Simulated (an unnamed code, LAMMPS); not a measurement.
# A frame of liquid Al2O3 from 2400 K, run at 300 K (105 atoms): a short ab initio trajectory

How do the atoms of a frame of liquid Al2O3 from 2400 K, run at 300 K (105 atoms) move, and what local order do they keep?

Method: Kohn-Sham DFT, PBE, PAW (set soft_2), plane waves, in the unnamed code.

**1. Starting point**

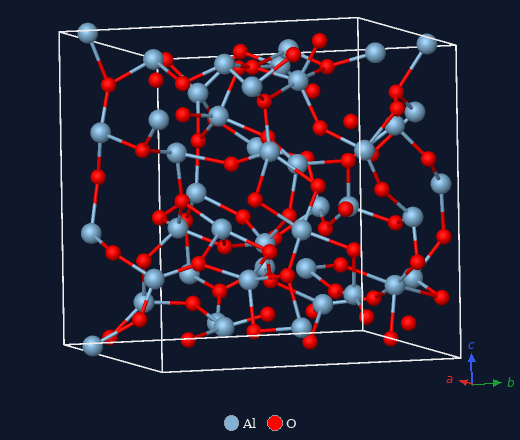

The cell as given, slightly off an axis (aluminium light blue, oxygen red). Bonds to atoms that aren't drawn are left out. Some periodic images of atoms are drawn too.

The cell holds 105 atoms: 42 Al and 63 O. Its edges and angles: a = 10.676 Å, b = 10.676 Å, c = 10.676 Å, α = 90.0°, β = 90.0°, γ = 90.0°. 105 atoms (42 Al, 63 O) placed at random at 2.92 g/cm³, melted at 4500 K for 20 ps at fixed volume with the Morse and Coulomb pair potential with partial charges (Pedone, Malavasi, Menziani, Cormack and Segre, J. Phys. Chem. B 110, 11780 (2006)). Snapshot at the end of a hold of 20 ps at 2400 K and fixed volume.

Limits known from the start: The network of bonds at the start is that of the classical potential that made the cell. The cell was made at 2400 K but the dynamics is set to 300 K: the trajectory isn't one at 2400 K. Sampling is at Γ alone, for a cell whose shortest periodic width is 11 Å.

**2. Making the structure**

A classical potential makes the cell.

This step: classical MD, Morse and Coulomb pair potential with partial charges (Pedone, Malavasi, Menziani, Cormack and Segre, J. Phys. Chem. B 110, 11780 (2006)) (LAMMPS 22 Jul 2025 - Update 4).

in.lmp reads:

```
# melt-quench of Al42O63
units metal
atom_style charge
boundary p p p
region box block 0 10.6756 0 10.6756 0 10.6756
create_box 2 box
mass 1 26.9815   # Al
mass 2 15.9990   # O
create_atoms 1 random 42 642318 NULL overlap 1.5 maxtry 2000
create_atoms 2 random 63 642325 NULL overlap 1.5 maxtry 2000
pair_style hybrid/overlay pedone 5.5 coul/long 8.0
pair_coeff * * coul/long
pair_coeff 1 2 pedone 0.361581 1.900442 2.164818 0.9   # Al-O
pair_coeff 2 2 pedone 0.042395 1.379316 3.618701 22   # O-O
set type 1 charge 1.8
set type 2 charge -1.2
kspace_style pppm 1.0e-4
neigh_modify delay 0 every 1 check yes
thermo_style custom step time temp pe press density
thermo_modify norm yes
timestep 0.002
thermo 100
min_style cg
minimize 1e-4 1e-4 200 2000
reset_timestep 0
velocity all create 4500 642319 mom yes dist gaussian
fix lim all nve/limit 0.05
fix lan all langevin 4500 4500 0.2 642320 zero yes
thermo 500
run 1000 post no
unfix lim
unfix lan
thermo 1666
fix md all nvt temp 4500 4500 0.2
run 10000 post no
unfix md
thermo 1666
fix md all nvt temp 4500 2400 0.2
run 5000 post no
unfix md
compute msd all msd com yes
thermo 2500
fix md all nvt temp 2400 2400 0.2
run 10000 post no
print "== T2400: mean square displacement over the hold $(c_msd[4]:%.2f) A^2"
unfix md
uncompute msd
write_dump all custom T2400.dump id type xs ys zs modify sort id
```

The run is started by

```bash
$ lmp -in in.lmp -log none -nocite
```

Numbers of over 12 decimals in the logs are rounded to 6 here.

The log of the run:

```text
LAMMPS (22 Jul 2025 - Update 4)
Created orthogonal box = (0 0 0) to (10.6756 10.6756 10.6756)
Created 42 atoms
Created 63 atoms
PPPM initialization ...
  G vector (1/distance) = 0.38433252
  grid = 12 12 12
  estimated relative force accuracy = 4.974365e-05
   Step          Time           Temp          PotEng         Press         Density
         0   0              0             -2.957401       632125.74      2.9222765
        75   0.15           0             -13.439458     -85183.748      2.9222765
Minimization stats:
  Stopping criterion = energy tolerance
  Energy initial, next-to-last, final =
      -2.9574010468615  -13.4384189956391  -13.4394578481977
  Force two-norm initial, final = 289.14014 1.8209282
  Iterations, force evaluations = 75 94
   Step          Time           Temp          PotEng         Press         Density
         0   0              4500          -13.439458     -32076.633      2.9222765
       500   1              2051.0764     -13.173411     -56513.514      2.9222765
      1000   2              2109.0233     -13.170793     -44723.296      2.9222765
   Step          Time           Temp          PotEng         Press         Density
      1000   2              2109.0233     -13.170793     -44723.296      2.9222765
      1666   3.332          4790.1588     -12.715454      8698.7454      2.9222765
      3332   6.664          4384.4965     -12.901641     -1113.168       2.9222765
      4998   9.996          4001.5393     -12.725674      24679.357      2.9222765
      6664   13.328         3781.692      -12.826473     -20930.17       2.9222765
      8330   16.66          4839.4259     -12.780157      34146.9        2.9222765
      9996   19.992         4120.4495     -12.840742     -12122.798      2.9222765
[... 1 line left out ...]
   Step          Time           Temp          PotEng         Press         Density
[... 5 lines left out ...]
   Step          Time           Temp          PotEng         Press         Density
[... 2 lines left out ...]
     20000   40             2145.3695     -13.142875     -80370.123      2.9222765
     22500   45             2391.4713     -13.162188     -34325.086      2.9222765
     25000   50             2328.99       -13.166733     -30006.293      2.9222765
     26000   52             2250.2814     -13.133501     -53318.781      2.9222765
== T2400: mean square displacement over the hold 27.44 A^2
```

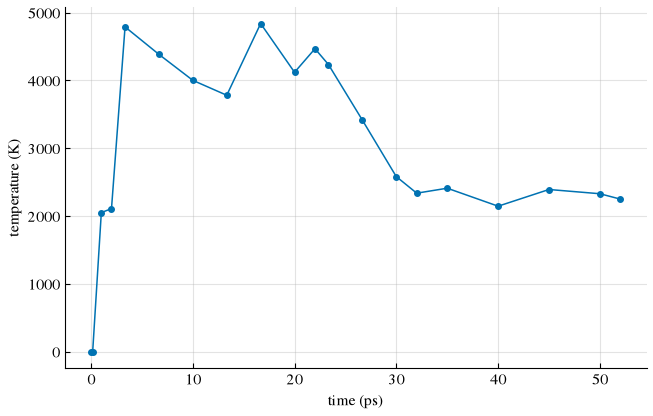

Temperature against time.

**3. Single point at the start**

A single point comes first, to see the forces before anything moves.

input.yaml reads:

```yaml
crystal:
  lattice:
    - [10.6756, 0.0, 0.0]
    - [0.0, 10.6756, 0.0]
    - [0.0, 0.0, 10.6756]
  atoms:
    - { symbol: Al, position: [0.60576, 0.88668, 0.61649] }
    - { symbol: Al, position: [0.84633, 0.25531, 0.21184] }
    - { symbol: Al, position: [0.17458, 0.59835, 0.1749] }
    - { symbol: Al, position: [0.10382, 0.3831, 0.30899] }
    - { symbol: Al, position: [0.28757, 0.87726, 0.21335] }
    - { symbol: Al, position: [0.66831, 0.86355, 0.15048] }
    - { symbol: Al, position: [0.98207, 0.63684, 0.79708] }
    - { symbol: Al, position: [0.80848, 0.55943, 0.19835] }
    - { symbol: Al, position: [0.789, 0.02789, 0.37325] }
    - { symbol: Al, position: [0.05762, 0.1149, 0.3043] }
    - { symbol: Al, position: [0.19796, 0.47552, 0.94042] }
    - { symbol: Al, position: [0.24144, 0.26542, 0.12444] }
    - { symbol: Al, position: [0.41481, 0.33752, 0.76715] }
    - { symbol: Al, position: [0.05192, 0.87636, 0.78776] }
    - { symbol: Al, position: [0.49005, 0.36989, 0.08433] }
    - { symbol: Al, position: [0.48011, 0.0996, 0.17728] }
    - { symbol: Al, position: [0.35308, 0.4665, 0.35952] }
    - { symbol: Al, position: [0.0101, 0.53768, 0.50399] }
    - { symbol: Al, position: [0.45055, 0.61061, 0.59778] }
    - { symbol: Al, position: [0.66788, 0.42507, 0.3803] }
    - { symbol: Al, position: [0.53098, 0.23405, 0.40389] }
    - { symbol: Al, position: [0.1996, 0.96827, 0.98798] }
    - { symbol: Al, position: [0.49033, 0.64759, 0.25955] }
    - { symbol: Al, position: [0.79237, 0.63031, 0.60691] }
    - { symbol: Al, position: [0.05213, 0.86019, 0.25855] }
    - { symbol: Al, position: [0.21699, 0.20551, 0.86403] }
    - { symbol: Al, position: [0.27236, 0.21251, 0.53939] }
    - { symbol: Al, position: [0.64374, 0.68118, 0.84484] }
    - { symbol: Al, position: [0.43705, 0.58264, 0.96676] }
    - { symbol: Al, position: [0.31453, 0.89322, 0.72165] }
    - { symbol: Al, position: [0.3874, 0.9739, 0.41789] }
    - { symbol: Al, position: [0.00177, 0.32967, 0.70367] }
    - { symbol: Al, position: [0.47452, 0.88536, 0.9393] }
    - { symbol: Al, position: [0.0739, 0.96664, 0.55205] }
    - { symbol: Al, position: [0.81394, 0.7405, 0.34895] }
    - { symbol: Al, position: [0.90127, 0.06351, 0.002] }
    - { symbol: Al, position: [0.84981, 0.74673, 0.03377] }
    - { symbol: Al, position: [0.7428, 0.23026, 0.92406] }
    - { symbol: Al, position: [0.84802, 0.08407, 0.68742] }
    - { symbol: Al, position: [0.73157, 0.29904, 0.62322] }
    - { symbol: Al, position: [0.76558, 0.47483, 0.89596] }
    - { symbol: Al, position: [0.28478, 0.72597, 0.47211] }
    - { symbol: O, position: [0.56924, 0.26955, 0.76034] }
    - { symbol: O, position: [0.769, 0.04768, 0.55402] }
    - { symbol: O, position: [0.07978, 0.54427, 0.86692] }
    - { symbol: O, position: [0.67357, 0.58634, 0.29896] }
    - { symbol: O, position: [0.29265, 0.22898, 0.70368] }
    - { symbol: O, position: [0.81407, 0.95323, 0.06143] }
    - { symbol: O, position: [0.26674, 0.36614, 0.45631] }
    - { symbol: O, position: [0.87088, 0.21234, 0.08197] }
    - { symbol: O, position: [0.26513, 0.4545, 0.24924] }
    - { symbol: O, position: [0.05565, 0.01306, 0.92854] }
    - { symbol: O, position: [0.39687, 0.1291, 0.45301] }
    - { symbol: O, position: [0.05003, 0.72878, 0.65993] }
    - { symbol: O, position: [0.52183, 0.99772, 0.06562] }
    - { symbol: O, position: [0.37069, 0.72467, 0.27752] }
    - { symbol: O, position: [0.81379, 0.10202, 0.842] }
    - { symbol: O, position: [0.47336, 0.51117, 0.12043] }
    - { symbol: O, position: [0.63787, 0.29791, 0.03352] }
    - { symbol: O, position: [0.61162, 0.14455, 0.29514] }
    - { symbol: O, position: [0.78493, 0.38478, 0.26003] }
    - { symbol: O, position: [0.00449, 0.49703, 0.66088] }
    - { symbol: O, position: [0.47241, 0.7228, 0.9021] }
    - { symbol: O, position: [0.22117, 0.97467, 0.61802] }
    - { symbol: O, position: [0.13698, 0.24204, 0.23617] }
    - { symbol: O, position: [0.8966, 0.61342, 0.44387] }
    - { symbol: O, position: [0.97881, 0.96503, 0.6713] }
    - { symbol: O, position: [0.87742, 0.12919, 0.2984] }
    - { symbol: O, position: [0.69246, 0.77068, 0.96328] }
    - { symbol: O, position: [0.43317, 0.57486, 0.43605] }
    - { symbol: O, position: [0.88976, 0.71532, 0.1982] }
    - { symbol: O, position: [0.16431, 0.60738, 0.41712] }
    - { symbol: O, position: [0.13357, 0.12962, 0.46717] }
    - { symbol: O, position: [0.00591, 0.38541, 0.41193] }
    - { symbol: O, position: [0.20744, 0.86598, 0.83775] }
    - { symbol: O, position: [0.32987, 0.87475, 0.03858] }
    - { symbol: O, position: [0.3537, 0.74938, 0.61116] }
    - { symbol: O, position: [0.11443, 0.97653, 0.18422] }
    [... 21 atom lines left out ...]
    - { symbol: O, position: [0.89834, 0.23982, 0.61943] }
    - { symbol: O, position: [0.60129, 0.73843, 0.69417] }
    - { symbol: O, position: [0.05534, 0.527, 0.16661] }
    - { symbol: O, position: [0.74037, 0.4848, 0.57822] }
    - { symbol: O, position: [0.51037, 0.91196, 0.49784] }
    - { symbol: O, position: [0.99815, 0.94907, 0.39056] }
kpoints:
  mp_grid: { grid: [1, 1, 1] }
hamiltonian:
  xc: pbe
scf:
  occupations: { method: fermi_dirac, width: 0.207 }
output:
  forces: true
```

The run is started by

```bash
$ dft run input.yaml --threads 4 --pin off --max-ram 8192MiB --backend cpu --events-out ev --progress --plain --runs-dir out
```

The log of the run:

```text
band count auto-derived: 372 (N_el = 504.0; filled up to band 252; 357 by the electrons, moments and atoms)
Engine: dft, aarch64-unknown-linux-gnu
Pseudopotentials: kind: paw
Pseudopotential: Al, paw, valence charge 3, recommended cutoff 420 eV (normal), Al.paw
Pseudopotential: O, paw, valence charge 6, recommended cutoff 420 eV (normal), O.paw
Functional definition: PBE
  parameter kappa = 0.804
  parameter beta = 0.066725
  exchange = pbe_x(kappa = kappa, mu = beta*pi^2/3)
  correlation = pbe_c(beta = beta)
Crystal: 105 atoms, lattice volume = 1216.681 Å³
Basis set: ecut = 420 eV, 23847 PW (Γ), exchange–correlation on 144×144×144 points (8 copies of the dense FFT grid, shifted against one another)
Bands: 372, of which v1, the nominal top of the filled ones, is band 252 counted from 1 (251 counted from 0)
Symmetry: 1 space group operations
Space group: P1 (ITA 1), of the structure as read, at distance tolerance 1.1e-4 Å
k-points: 1
Non-local potential: Al, projectors of the file, l = 0: 2, l = 1: 2, l = 2: 1
Non-local potential: O, projectors of the file, l = 0: 2, l = 1: 2, l = 2: 1
PAW form: soft (Blöchl's): semilocal exchange-correlation on the pseudo side does not see the compensation charge
PAW one-centre angular grid: Al, 110 points (default); XC on 64 Gauss nodes
PAW one-centre angular grid: O, 110 points (default); XC on 64 Gauss nodes
Initial density: superposition of atomic densities (neutral atoms: chi_scale 0, normalization atom), corrected by the library's trained network
Initial wavefunctions: pseudopotential atomic-orbital guess
Functional: x = pbe(κ = 0.804, μ = 0.219515), c = pbe(β = 0.066725)
SCF iter   1: F=—  HF=-58415.277073 eV  |F-HF|=—  |Δ(HF+E_count)|=         —  Δρ=3.46e-3  dr2=1.69e-1  ethr=1.77e-3  ⟨swp⟩=5.0  Hψ=1584  notcnv=0  defer=51
preconditioner: auto → Resta (q_TF=auto, 2.356 Å⁻¹)  ε∞=3.5  [insulator: Δε(μ)=1.522 eV  Ē_g=15.019 eV  σ=0.207 eV  W_gap=0.95  n_scr=256 (ndim 8)  ℏωp=23.9 eV  f_vac=0.035  D(μ)=0.62/eV (n_scr^D=0)  ε∞_Penn≈3.5]
SCF iter   2: F=—  HF=-58415.260472 eV  |F-HF|=—  |Δ(HF+E_count)|=   1.66e-2  Δρ=1.89e-3  dr2=3.86e-2  ethr=3.36e-5  ⟨swp⟩=2.0  Hψ=547  notcnv=0  defer=51
SCF iter   3: F=—  HF=-58415.263037 eV  |F-HF|=—  |Δ(HF+E_count)|=   2.57e-3  Δρ=8.37e-4  dr2=1.19e-2  ethr=7.67e-6  ⟨swp⟩=3.0  Hψ=497  notcnv=0  defer=51
SCF iter   4: F=—  HF=-58415.263380 eV  |F-HF|=—  |Δ(HF+E_count)|=   3.43e-4  Δρ=3.48e-4  dr2=1.53e-3  ethr=2.36e-6  ⟨swp⟩=2.0  Hψ=500  notcnv=0  defer=51
SCF iter   5: F=—  HF=-58415.263398 eV  |F-HF|=—  |Δ(HF+E_count)|=   1.74e-5  Δρ=1.97e-4  dr2=4.71e-4  ethr=3.04e-7  ⟨swp⟩=2.0  Hψ=500  notcnv=0  defer=51
SCF iter   6: F=—  HF=-58415.263457 eV  |F-HF|=—  |Δ(HF+E_count)|=   5.93e-5  Δρ=8.82e-5  dr2=9.61e-5  ethr=9.34e-8  ⟨swp⟩=2.0  Hψ=496  notcnv=0  defer=51
SCF iter   7: F=—  HF=-58415.264819 eV  |F-HF|=—  |Δ(HF+E_count)|=   1.36e-3  Δρ=3.04e-5  dr2=1.27e-5  ethr=1.91e-8  ⟨swp⟩=2.0  Hψ=624  notcnv=0  defer=51
SCF iter   8: F=—  HF=-58415.264826 eV  |F-HF|=—  |Δ(HF+E_count)|=   7.01e-6  Δρ=1.50e-5  dr2=3.03e-6  ethr=2.52e-9  ⟨swp⟩=2.0  Hψ=502  notcnv=0  defer=51
SCF iter   9: F=—  HF=-58415.264828 eV  |F-HF|=—  |Δ(HF+E_count)|=   1.94e-6  Δρ=6.01e-6  dr2=5.11e-7  ethr=6.01e-10  ⟨swp⟩=2.0  Hψ=511  notcnv=0  defer=51
SCF iter  10: F=-58415.264829 eV  HF=-58415.264829 eV  |F-HF|=5.48e-8  |Δ(HF+E_count)|=   4.75e-7  Δρ=2.33e-6  dr2=7.40e-8  ethr=1.98e-11  ⟨swp⟩=3.0  Hψ=1127  notcnv=0
SCF 1 converged in 10 iterations: F = -58415.264829 eV  dr2 = 7.40e-8
  greatest PAW one-centre occupation: 0.872 electrons in one spin orbital (limit 2), on the O atom at site 96 (counted from 0), in its partial waves of l = 0
SCF converged after 10 iterations
Free energy (F): -58415.264829 eV
Harris-Foulkes:  -58415.264829 eV  (|F-HF|=5.48e-8)
Internal energy: -58415.108311 eV  (E = F + TS)
E sigma→0 (E₀):  -58415.186570 eV
Entropy (-TS):   -0.156518 eV (-1.491 meV/atom)
Fermi energy:    6.380110 eV
--- Per-component energies (eV) ---
  E_band       = -984.422495
  E_kinetic    = 12262.124737
  E_local      = -28220.267694  (includes V_loc(G=0)·N_el)
  E_nonlocal   = 3443.986501
  E_hartree    = 10601.562914
  E_xc         = -6375.981528
  E_vxc        = -7223.410642  (∫ρ·V_xc dr)
  E_paw        = -29630.433706  (= ΣΔE_a)
  E_vpaw       = -2450.143567  (= ΣTr[D̂ρ^β])
  E_aug_tail   = 0.158104  (compensation charges beyond the density's cutoff)
  E_ewald      = -20496.257639
  E_smearing   = -0.156518  (= −TS)
  E_closure    = -0.000000  (closes the sum)
  Σ components = -58415.264829   (vs F -58415.264829, Δ=0.00e0)
--- Forces (eV/Å), atoms counted from 1 ---
  atom   1  Al     0.18758651    -0.38961939     0.41540847
  atom   2  Al    -2.56283463     1.94985860     7.13138121
  atom   3  Al     8.61511185     4.31544946     1.80916559
  atom   4  Al     6.87708368     4.20272813    -4.23844282
  atom   5  Al     1.32553089    -3.55328578    -0.26067785
  atom   6  Al     4.89201185     7.60733309    -3.28419663
  atom   7  Al     0.45190466     1.47152101    -3.60772400
  atom   8  Al     1.62947018    -2.64794030    -1.29880069
  atom   9  Al    -2.37576283    -0.24089347     4.47787848
  atom  10  Al     0.65693197    -2.38501141     3.37710714
  atom  11  Al     0.80237262     3.51443478     0.76675346
  atom  12  Al     1.65296546     0.57336791    -2.42812800
  atom  13  Al     2.32010892     1.72819027    -2.07433821
  atom  14  Al    -1.33364590    -2.13156104     1.02279579
[...]
atom 104  O     -0.06001514    -0.10754993    -1.17273111
  atom 105  O     -0.19869845    -0.88349426     0.47978934
  max |Σ_I F_I| component: 2.09e-4 eV/Å
```

The job ended after 13 s (4 threads of Arm Neoverse V2, shared host; peak memory 1.4 GiB).

The column dr2 measures how far the density is from self-consistency, as an energy; F and HF (Harris–Foulkes) agree once it is small.

Numbers from this run:

| Quantity | Value |
| --- | --- |
| free energy | -58415.2648 eV |
| free energy per atom | -556.3359 eV/atom |
| SCF cycles | 10 |
| r.m.s. force component | 2.735 eV/Å |
| longest force | 12.76 eV/Å |
| Fermi energy | 6.38 eV |

The r.m.s. force component of 2.7 eV/Å sets the starting point.

Neighbours are counted within 2.49 Å (O-Al).

Length of the force by element and coordination:

```
element  coordination  atoms  mean length of the force (eV/Å)  spread  least  most
     Al           all     42                             4.53    2.34  0.600  9.80
     Al             3      1                             7.82       0   7.82  7.82
     Al             4     25                             4.49    2.17  0.600  9.80
     Al             5     15                             4.43    2.59   1.31  9.62
     Al             6      1                             3.80       0   3.80  3.80
      O           all     63                             3.74    2.47  0.414  12.8
      O             2     13                             3.61    3.21  0.745  12.4
      O             3     42                             3.80    2.03  0.996  12.8
      O             4      8                             3.64    3.13  0.414  10.4
```

(Continued in part 2 of 3.)

[Logs are printed without paths, hosts, clocks, repeated set-up lines and the standing remarks that a program may print on its own settings, such as how far it seeks lower states.]

[Hosts, paths, dates, database ids (printed as entryN), source tags and the programs' standing remarks are cut or masked in the printed files.]
